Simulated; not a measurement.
## Run report: Ti$_{3}$Al, single-point calculation

- system: Ti$_{3}$Al (P6₃/mmc, 8 atoms in the cell)
- method: DFT r2SCAN, scalar-relativistic, plane waves, PAW, no spin polarisation

The structure derives from an entry of the Crystallography Open Database. Figures and captions count atoms from 1; the log counts them from 0 in places.

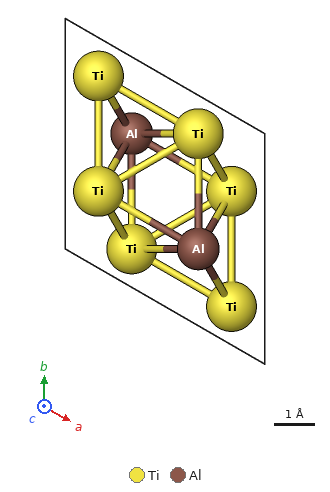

The structure (ball-and-stick view of the cell of the calculation, along the c axis). Near neighbours in the crystal (not all of them lie inside the picture): Ti has 4 Al at 2.86 to 2.88 Å and 8 Ti at 2.86 to 2.88 Å; Al has 12 Ti at 2.86 to 2.88 Å.

### Input file
```yaml
crystal:
  lattice:
    - [5.7639998149, 0.0, 0.0]
    - [-2.8819999075, 4.9917702671, 0.0]
    - [0.0, 0.0, 4.664]
  atoms:
    - { symbol: Ti, position: [0.8333, 0.1667, 0.25] }
    - { symbol: Ti, position: [0.6666, 0.8333, 0.75] }
    - { symbol: Ti, position: [0.8333, 0.6666, 0.25] }
    - { symbol: Ti, position: [0.1667, 0.8333, 0.75] }
    - { symbol: Ti, position: [0.3334, 0.1667, 0.25] }
    - { symbol: Ti, position: [0.1667, 0.3334, 0.75] }
    - { symbol: Al, position: [0.3333333333, 0.6666666667, 0.25] }
    - { symbol: Al, position: [0.6666666667, 0.3333333333, 0.75] }
basis:
  ecutwfc: 500
kpoints:
  mp_grid: { grid: [6, 6, 4] }
hamiltonian:
  xc: r2scan
scf:
  occupations: { method: gaussian, width: 0.1 }
output:
  forces: true
  stress: true
  eigenvalues: true
```

Run as:
```bash
dft run input.yaml --threads 4 --pin off --max-ram 10240MiB --backend cpu --events-out ev --progress --plain --runs-dir out
```

### Output
```
Engine: dft, x86_64-unknown-linux-gnu
Pseudopotentials: kind: paw
Pseudopotential: Ti, paw, valence charge 12, recommended cutoff 500 eV (meta_gga), Ti.paw
Pseudopotential: Al, paw, valence charge 3, recommended cutoff 500 eV (meta_gga), Al.paw
Functional definition: r2SCAN
  parameter k0 = 0.174
  parameter k1 = 0.065
  parameter a1 = 4.9479
  exchange = r2scan_x(k0 = k0, k1 = k1, a1 = a1)
  correlation = r2scan_c
Crystal: 8 atoms, lattice volume = 134.195 Å³
Basis set: ecut = 500 eV, 3413 PW (Γ), exchange–correlation on 180×180×144 points (64 copies of the dense FFT grid, shifted against one another)
Bands: 47, of which v1, the nominal top of the filled ones, is band 39 counted from 1 (38 counted from 0)
Symmetry: 24 space group operations
Space group: P63/mmc (ITA 194), of the structure as read, at distance tolerance 5.1e-5 Å
k-points: 21 of 144
Non-local potential: Ti, projectors of the file, l = 0: 3, l = 1: 2, l = 2: 3, l = 3: 1
Non-local potential: Al, projectors of the file, l = 0: 2, l = 1: 2, l = 2: 1
PAW form: soft (Blöchl's): semilocal exchange-correlation on the pseudo side does not see the compensation charge
PAW frozen core: Ti, regenerated for the run's functional (the file was generated under x = pbe(κ = 0.804, μ = 0.2195149727645171), c = pbe(β = 0.06672455060314922))
PAW frozen core: Al, regenerated for the run's functional (the file was generated under x = pbe(κ = 0.804, μ = 0.2195149727645171), c = pbe(β = 0.06672455060314922))
PAW one-centre angular grid: Ti, 590 points (default); XC on 160 Gauss nodes
PAW one-centre angular grid: Al, 302 points (default); XC on 160 Gauss nodes
Initial density: superposition of atomic densities (neutral atoms: chi_scale 0, normalization atom), corrected by the library's trained network
Initial wavefunctions: pseudopotential atomic-orbital guess
Functional: x = r2scan, c = r2scan; τ floored in thin density (d = 2e-4 eV/Å³)
SCF iter   1: F=—  HF=-16109.321067 eV  |F-HF|=—  |Δ(HF+E_count)|=         —  Δρ=1.51e-2  dr2=2.94e-1  dr2_τ=6.41e-2  ethr=1.77e-3  ⟨swp⟩=7.0  Hψ=4057  notcnv=0
preconditioner: auto → Kerker (q_TF=auto, 2.492 Å⁻¹)  [metal: Δε(μ)=0.012 eV  Ē_g=3.263 eV  σ=0.100 eV  W_gap=0.07  n_scr=26 (ndim 8)  ℏωp=17.6 eV  f_vac=0.000  D(μ)=6.87/eV (n_scr^D=70)]
SCF iter   2: F=—  HF=-16109.454895 eV  |F-HF|=—  |Δ(HF+E_count)|=   1.34e-1  Δρ=5.08e-3  dr2=2.95e-2  dr2_τ=3.13e-3  ethr=3.77e-4  ⟨swp⟩=2.2  Hψ=1960  notcnv=0  defer=40
SCF iter   3: F=—  HF=-16109.457313 eV  |F-HF|=—  |Δ(HF+E_count)|=   2.42e-3  Δρ=2.37e-3  dr2=5.59e-3  dr2_τ=4.23e-4  ethr=3.78e-5  ⟨swp⟩=2.0  Hψ=1190  notcnv=0  defer=40
SCF iter   4: F=—  HF=-16109.459824 eV  |F-HF|=—  |Δ(HF+E_count)|=   2.51e-3  Δρ=4.21e-4  dr2=2.58e-4  dr2_τ=7.91e-6  ethr=7.17e-6  ⟨swp⟩=2.1  Hψ=1304  notcnv=0  defer=40
SCF iter   5: F=—  HF=-16109.459846 eV  |F-HF|=—  |Δ(HF+E_count)|=   2.17e-5  Δρ=7.67e-5  dr2=5.01e-6  dr2_τ=4.37e-7  ethr=3.31e-7  ⟨swp⟩=2.0  Hψ=1262  notcnv=0  defer=40
SCF iter   6: F=—  HF=-16109.459825 eV  |F-HF|=—  |Δ(HF+E_count)|=   2.06e-5  Δρ=1.84e-5  dr2=4.15e-7  dr2_τ=1.77e-8  ethr=6.42e-9  ⟨swp⟩=2.1  Hψ=1376  notcnv=0  defer=40
SCF iter   7: F=-16109.459826 eV  HF=-16109.459826 eV  |F-HF|=2.03e-8  |Δ(HF+E_count)|=   1.11e-7  Δρ=5.30e-6  dr2=4.84e-8  dr2_τ=1.48e-9  ethr=1.28e-10  ⟨swp⟩=10.7  Hψ=3852  notcnv=0
SCF 1 converged in 7 iterations: F = -16109.459826 eV  dr2 = 4.84e-8
  greatest PAW one-centre occupation: 1.001 electrons in one spin orbital (limit 2), on the Ti atom at site 4 (counted from 0), in its partial waves of l = 1
```

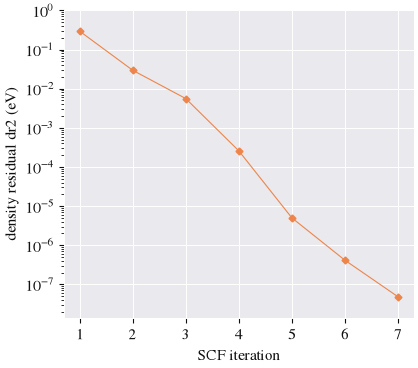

Convergence of the self-consistent field: density residual dr2 against the SCF iteration. The residual falls at every step.

```
SCF converged after 7 iterations
Free energy (F): -16109.459826 eV
Harris-Foulkes:  -16109.459826 eV  (|F-HF|=2.03e-8)
Internal energy: -16109.425881 eV  (E = F + TS)
E sigma→0 (E₀):  -16109.442853 eV
Entropy (-TS):   -0.033944 eV (-4.243 meV/atom)
Fermi energy:    12.027399 eV
--- Per-component energies (eV) ---
  E_band       = -1060.607699
  E_kinetic    = 1682.587189
  E_local      = -5648.281712  (includes V_loc(G=0)·N_el)
  E_nonlocal   = 64.903760
  E_hartree    = 2365.925545
  E_xc         = -631.651115
  E_vxc        = -859.789175  (∫ρ·V_xc dr)
  E_paw        = -7287.755814  (= ΣΔE_a)
  E_vpaw       = -1088.936400  (= ΣTr[D̂ρ^β])
  E_aug_tail   = 0.000556  (compensation charges beyond the density's cutoff)
  E_vtau       = 57.069112  (kinetic-family band-sum trace: ∫τ·v_τ [+ j·A + Jᵃ·Aᵃ] dr)
  E_ewald      = -6653.513331
  E_core_change = -1.640959  (= ΣΔE_core)
  E_smearing   = -0.033944  (= −TS)
  E_closure    = 0.000000  (closes the sum)
  Σ components = -16109.459826   (vs F -16109.459826, Δ=0.00e0)
--- Forces (eV/Å), atoms counted from 1 ---
  atom   1  Ti    -0.35492197     0.20491429     0.00000000
  atom   2  Ti    -0.35492197    -0.20491429     0.00000000
  atom   3  Ti     0.00000000    -0.40982859     0.00000000
  atom   4  Ti     0.35492197    -0.20491429     0.00000000
  atom   5  Ti     0.35492197     0.20491429     0.00000000
  atom   6  Ti    -0.00000000     0.40982859     0.00000000
  atom   7  Al    -0.00000000    -0.00000000     0.00000000
  atom   8  Al     0.00000000     0.00000000     0.00000000
  max |Σ_I F_I| component: 1.66e-16 eV/Å
--- Stress (GPa, compression-positive) ---
       -1.050901      -0.000000       0.000000
       -0.000000      -1.050901       0.000000
       -0.000000       0.000000      -2.046836
  P = ⅓ Tr σ = -1.3829 GPa (-13.829 kbar)
--- Band table (eV; the first three rows and the last of 21) ---
  k-point 0: bands = ["-46.9466", "-46.8500", "-46.8500", "-46.8449", "-46.8011", "-46.8011", "-22.4001", "-22.3931", "-22.2579", "-22.2350", "-22.2350", "-22.1938", "-22.1938", "-22.1833", "-22.1833", "-22.0399", "-21.9435", "-21.9435", "-21.8715", "-21.8637", "-21.8072", "-21.8072", "-21.8047", "-21.8047", "3.9788", "6.9926", "9.5883", "9.7461", "9.7545", "9.7545", "9.8594", "9.8594", "10.0992", "10.7749", "10.7749", "11.1803", "11.1803", "11.5157", "11.7136", "11.8762", "12.9050", "12.9050", "12.9384", "13.0815", "13.0815", "14.2590", "14.2590"]
  k-point 1: bands = ["-46.9318", "-46.8599", "-46.8428", "-46.8428", "-46.8082", "-46.8082", "-22.3869", "-22.3826", "-22.3180", "-22.3180", "-22.2450", "-22.2450", "-22.2199", "-22.0637", "-22.0637", "-22.0144", "-21.9375", "-21.9248", "-21.9248", "-21.8899", "-21.8075", "-21.8075", "-21.8073", "-21.8073", "4.4518", "6.6970", "9.1573", "9.2027", "9.9218", "9.9218", "10.0409", "10.0409", "10.2596", "11.0188", "11.0188", "11.0699", "11.0699", "11.6064", "11.7314", "12.5140", "12.7956", "12.7956", "12.9699", "12.9699", "13.2851", "13.9470", "14.1545"]
  k-point 2: bands = ["-46.8959", "-46.8959", "-46.8255", "-46.8255", "-46.8255", "-46.8255", "-22.3762", "-22.3762", "-22.3227", "-22.3227", "-22.3227", "-22.3227", "-22.0892", "-22.0892", "-21.9525", "-21.9525", "-21.9494", "-21.9494", "-21.9494", "-21.9494", "-21.8104", "-21.8104", "-21.8104", "-21.8104", "5.6483", "5.6483", "8.6522", "8.6522", "10.1316", "10.1316", "10.1316", "10.1316", "11.3110", "11.3110", "11.3110", "11.3110", "11.4311", "11.4311", "11.9917", "11.9917", "12.4901", "12.4901", "12.4901", "12.4901", "13.9957", "13.9957", "13.9957"]
  k-point 20: bands = ["-46.8609", "-46.8609", "-46.8607", "-46.8607", "-46.8255", "-46.8255", "-22.3053", "-22.3053", "-22.2653", "-22.2653", "-22.2254", "-22.2254", "-22.0691", "-22.0691", "-22.0588", "-22.0588", "-21.9702", "-21.9702", "-21.9553", "-21.9553", "-21.8988", "-21.8988", "-21.8465", "-21.8465", "6.5991", "6.5991", "8.0918", "8.0918", "8.9016", "8.9016", "10.4299", "10.4299", "10.9643", "10.9643", "11.6075", "11.6075", "11.7476", "11.7476", "11.9850", "11.9850", "12.6233", "12.6233", "12.9683", "12.9683", "13.0455", "13.0455", "13.8498"]
```

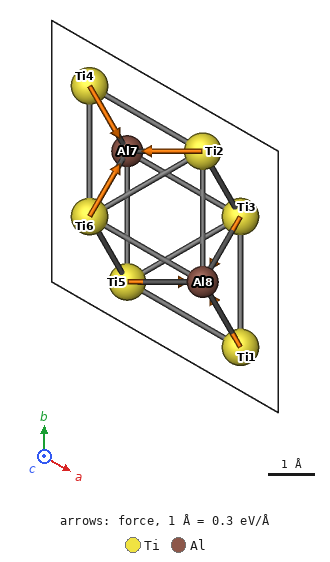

Forces on the atoms as orange arrows (ball-and-stick view of the cell of the calculation, along the c axis; atoms are numbered from 1 in the order of the input). The largest act on all 6 Ti atoms (0.41 eV/Å). The geometry is not a stationary point of this energy.

### Summary

```json
{"quantity": "outcome", "value": "converged"}
{"quantity": "space group (tolerance 0.01 Å)", "value": "P6₃/mmc (194)"}
{"quantity": "electrons treated", "value": "78"}
{"quantity": "free energy", "value": "−16109.4598 eV"}
{"quantity": "Fermi energy", "value": "12.027 eV"}
{"quantity": "gap on the k-point mesh", "value": "none (metallic)"}
{"quantity": "pressure", "value": "−1.38 GPa"}
{"quantity": "largest force (length of the vector)", "value": "0.410 eV/Å"}
{"quantity": "hardware", "value": "4 threads of Intel Xeon @ 2.70GHz, 189 GiB of memory available, shared host"}
{"quantity": "wall time", "value": "4.8 s (CPU time 17 s)"}
{"quantity": "peak memory", "value": "0.87 GiB"}
```
